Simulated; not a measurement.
# ReC6: a trial structure relaxed, part 2 of 2

The task: take a trial cell of ReC6 to zero force and stress.

DFT PBE, scalar-relativistic, plane waves, PAW.

**4. Final relaxation**

The end of the coarse run is made exact in the group found at a tolerance of 0.06 Å and reduced to its primitive cell.

input.yaml reads:

```yaml
crystal:
  lattice:
    - [3.8515809462, 0.0, 0.0]
    - [0.0, 3.8515809462, 0.0]
    - [0.0, 0.0, 3.8515809462]
  atoms:
    - { symbol: Re, position: [0.0, 0.0, 0.0] }
    - { symbol: C, position: [0.8242855707, 0.5, 0.5] }
    - { symbol: C, position: [0.1757144293, 0.5, 0.5] }
    - { symbol: C, position: [0.5, 0.5, 0.8242855707] }
    - { symbol: C, position: [0.5, 0.5, 0.1757144293] }
    - { symbol: C, position: [0.5, 0.1757144293, 0.5] }
    - { symbol: C, position: [0.5, 0.8242855707, 0.5] }
basis:
  ecutwfc: 420
kpoints:
  mp_grid: { grid: [10, 10, 10] }
hamiltonian:
  xc: pbe
scf:
  occupations: { method: gaussian, width: 0.1 }
output:
  forces: true
  stress: true
  eigenvalues: true
  write_density: true
  write_potential: true
  elf: true
  volumetric_format: npy
relax:
  adjacent_minimum: "off"
  f_tol: 0.01
  max_steps: 80
  cell: { stress_tol: 0.05 }
```

The run is started by

```console
> dft run input.yaml --threads 1 --pin off --max-ram 2048MiB --backend cpu --events-out ev --progress --plain --runs-dir out
```

Log (excerpt; [...] marks lines left out):

```text
Warning: RAYON_NUM_THREADS=1 ignored (pool sized by the plan → 1); use --threads N
[...]
Pseudopotentials: kind: paw
Pseudopotential: Re, paw, valence charge 15, recommended cutoff 420 eV (normal), Re.paw
Pseudopotential: C, paw, valence charge 4, recommended cutoff 420 eV (normal), C.paw
Functional definition: PBE
[...]
Crystal: 7 atoms, lattice volume = 57.137 Å³
Basis set: ecut = 420 eV, 1141 PW (Γ), exchange–correlation on 54×54×54 points (8 copies of the dense FFT grid, shifted against one another)
Bands: 27, of which v1, the nominal top of the filled ones, is band 20 counted from 1 (19 counted from 0)
Symmetry: 48 space group operations
Space group: Pm-3m (ITA 221), of the structure as read, at distance tolerance 3.9e-5 Å
k-points: 56 of 1000
[...]
SCF iter   1: F=—  HF=-12350.839760 eV  |F-HF|=—  |Δ(HF+E_count)|=         —  Δρ=4.49e-2  dr2=2.83e0  ethr=1.77e-3  ⟨swp⟩=5.3  Hψ=6225  notcnv=0
[...]
--- Relaxed structure (3 steps of the walk, 3 accepted, 1 SCFs on fresh bases) ---
  F+E_penalty+E_count = -12350.55641351 eV   max|allowed force component| = 1.931e-3 eV/Å   (the final SCF, on the basis selected at the relaxed cell)
  cell:  # Å, volume = 57.0232 Å³
    - [3.849022675846895, -1.2839532962581574e-34, 0.0]
    - [-1.2839532962581574e-34, 3.849022675846895, 6.419766481290786e-35]
    - [0.0, 6.419766481290786e-35, 3.849022675846895]
  atoms:
    - { symbol: Re, position: [-6.434179701448449e-20, -8.042724626810614e-20, -4.0213623134053105e-20] }
    - { symbol: C, position: [0.8234293482626287, 0.49999999999999994, 0.49999999999999994] }
    - { symbol: C, position: [0.17657065173737113, 0.49999999999999994, 0.49999999999999994] }
    - { symbol: C, position: [0.49999999999999994, 0.49999999999999994, 0.8234293482626287] }
    - { symbol: C, position: [0.49999999999999994, 0.49999999999999994, 0.17657065173737113] }
    - { symbol: C, position: [0.49999999999999994, 0.17657065173737113, 0.49999999999999994] }
    - { symbol: C, position: [0.49999999999999994, 0.8234293482626287, 0.49999999999999994] }
```

Run time: 19 s. Hardware: 1 thread of Intel Xeon Platinum 8488C (Sapphire Rapids), shared host; peak memory 0.43 GiB.

Relaxation path:

```csv
step,energy from step 1 (eV/cell),largest force component (eV/Å),pressure (GPa),volume (Å³)
1,0.0000,0.2546,0.13,57.14
2,-0.0013,0.1524,-0.21,57.16
3,-0.0029,0.0020,-0.01,57.02
4,-0.0025,0.0019,-0.02,57.02
```

Step 1 is the start. Step 4 repeats the geometry before it on a plane-wave basis chosen anew for that cell, so its energy need not be comparable with the rows above.

|  | before | after | change |
| --- | --- | --- | --- |
| a (Å) | 3.852 | 3.849 | -0.1 % |
| b (Å) | 3.852 | 3.849 | -0.1 % |
| c (Å) | 3.852 | 3.849 | -0.1 % |
| volume (Å³/atom) | 8.16 | 8.15 | -0.2 % |
| shortest distance (Å) | 1.354 | 1.359 | +0.4 % |
| space group (0.01 Å) | Pm-3m | Pm-3m | same |

Forces and stress were held to the start's 48 operations: a distortion of lower symmetry was not tested.

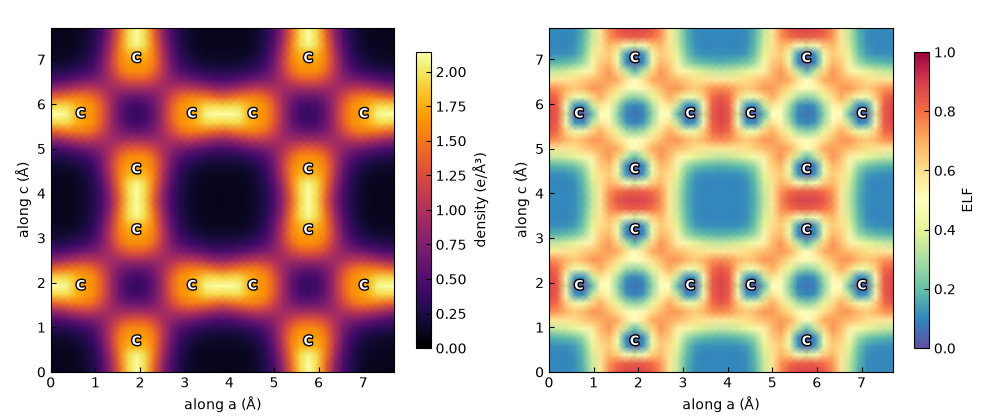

Density (left) and ELF (right) in a lattice plane of the grid's cell (edges 3.85 and 3.85 Å, at 0.500 of the third edge), which holds C. Only atoms in the plane are labelled. Both are smooth fields of the valence electrons: close to the nuclei they are not physical.

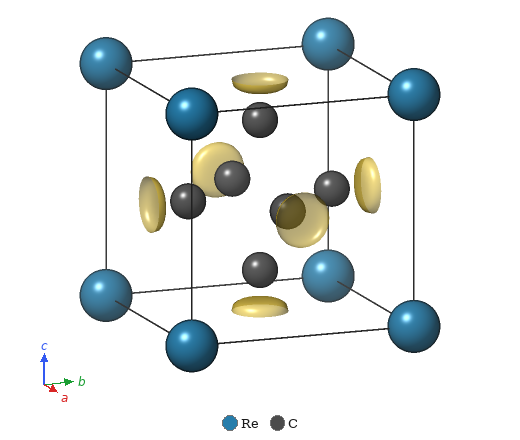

Surface of ELF = 0.82, drawn in one cell.

The highest ELF values outside the cores: 0.88 on the C–C line, 0.7 Å from C.

**5. A further run, with the input changed**

input.yaml reads:

```yaml
crystal:
  lattice:
    - [3.8490226758, 0.0, 0.0]
    - [0.0, 3.8490226758, 0.0]
    - [0.0, 0.0, 3.8490226758]
  atoms:
    - { symbol: Re, position: [0.0, 0.0, 0.0] }
    - { symbol: C, position: [0.8234293483, 0.5, 0.5] }
    - { symbol: C, position: [0.1765706517, 0.5, 0.5] }
    - { symbol: C, position: [0.5, 0.5, 0.8234293483] }
    - { symbol: C, position: [0.5, 0.5, 0.1765706517] }
    - { symbol: C, position: [0.5, 0.1765706517, 0.5] }
    - { symbol: C, position: [0.5, 0.8234293483, 0.5] }
basis:
  ecutwfc: "120 eV"
kpoints:
  mp_grid: { grid: [10, 10, 10] }
hamiltonian:
  xc: pbe
scf:
  occupations: { method: gaussian, width: 0.1 }
  max_iter: 80
output:
  forces: true
  eigenvalues: true
  stress: true
```

The run is started by

```console
> dft run input.yaml --threads 1 --pin off --max-ram 2048MiB --backend cpu --events-out ev --progress --plain --runs-dir out
```

Log (excerpt; [...] marks lines left out):

```text
Warning: basis.ecutwfc = 120 eV is below the records' recommended 420 eV, and the density's cutoff is lower with it unless basis.ecutrho_ratio is high enough to keep the records' density cutoff: compare with a run at a higher cutoff
Warning: RAYON_NUM_THREADS=1 ignored (pool sized by the plan → 1); use --threads N
[...]
[... 4 set-up lines as earlier in the session ...]
[...]
Crystal: 7 atoms, lattice volume = 57.023 Å³
Basis set: ecut = 120 eV, 171 PW (Γ), exchange–correlation on 30×30×30 points (8 copies of the dense FFT grid, shifted against one another)
Bands: 27, of which v1, the nominal top of the filled ones, is band 20 counted from 1 (19 counted from 0)
[... 1 set-up line as earlier in the session ...]
Space group: Pm-3m (ITA 221), of the structure as read, at distance tolerance 3.8e-5 Å
k-points: 56 of 1000
[...]
SCF iter   9: F=-12249.577983 eV  HF=-12249.577983 eV  |F-HF|=1.46e-9  |Δ(HF+E_count)|=   7.76e-9  Δρ=2.76e-6  dr2=3.56e-9  ethr=2.56e-10  ⟨swp⟩=8.4  Hψ=5255  notcnv=0
[...]
SCF converged after 9 iterations
Free energy (F): -12249.577983 eV
[...]
E sigma→0 (E₀):  -12249.565008 eV
Entropy (-TS):   -0.025950 eV (-3.707 meV/atom)
Fermi energy:    16.725806 eV
[...]
--- Forces (eV/Å), atoms counted from 1 ---
  atom   1  Re     0.00000000    -0.00000000     0.00000000
  atom   2  C      3.06367056     0.00000000     0.00000000
  atom   3  C     -3.06367056    -0.00000000     0.00000000
  atom   4  C      0.00000000     0.00000000     3.06367056
  atom   5  C     -0.00000000    -0.00000000    -3.06367056
  atom   6  C      0.00000000    -3.06367056     0.00000000
  atom   7  C     -0.00000000     3.06367056     0.00000000
[...]
--- Stress (GPa, compression-positive) ---
       18.395275       0.000000       0.000000
        0.000000      18.395275       0.000000
        0.000000       0.000000      18.395275
  P = ⅓ Tr σ = 18.3953 GPa (183.953 kbar)
--- Band table (eV; the first three rows and the last of 56) ---
[... band rows left out ...]
[...]
```

It took 1.7 s on 1 thread of Intel Xeon Platinum 8488C (Sapphire Rapids), shared host; peak memory 0.32 GiB.

**6. Checking the result**

The run converged and reported no error, with warnings (cutoff below recommended). It gives a pressure of 18 GPa and a largest force of 3.1 eV/Å, far from the sound run.

The suspect setting: basis.ecutwfc is 120 eV. The basis cutoff is far too low: the plane waves can't represent the orbitals near the cores. The potentials' recommended cutoff is 420 eV.

The way back: set basis.ecutwfc to 420.

| run | ending | energy change | pressure (GPa) | gap (eV) | force (eV/Å) | cycles | time |
| --- | --- | --- | --- | --- | --- | --- | --- |
| step 4 | converged | 0 | 0.0 | 0.00 | 0.00 | - | 19 s |
| altered | converged | +14.43 eV/atom | 18.4 | 0.00 | 3.06 | 9 | 1.7 s |

Changing the cutoff moves the energy by +14.43 eV/atom, and the pressure goes from 0.0 to 18.4 GPa and the largest force goes from 0.00 to 3.06 eV/Å. The lower cutoff gives the higher energy: the smaller basis describes the state less well. The log warns that the cutoff is under what these potentials recommend, so the shift is basis error.

**7. Outcome**

What follows sums up all 2 parts. Changes of volume or cell count from the first structure of part 1.

```
                              quantity                                                                      value
symmetry at the end (tolerance 0.05 Å)                                                space group Pm-3m (No. 221)
                     conventional cell  a = 3.849 Å, b = 3.849 Å, c = 3.849 Å, α = 90.00°, β = 90.00°, γ = 90.00°
                                volume                                                               8.15 Å³/atom
              energy over the elements                                                              +3.31 eV/atom
                       gap on the mesh                                                               none (metal)
```

In words: The space group Pm-3m (No. 221) is kept, and the volume per atom shrinks by 35.5 % from the first guess. The formation energy is positive, so the separate elements lie lower. No finished test with a distortion of lower symmetry is shown, so the end may be a saddle point. The runs treat Re without spin-orbit coupling.
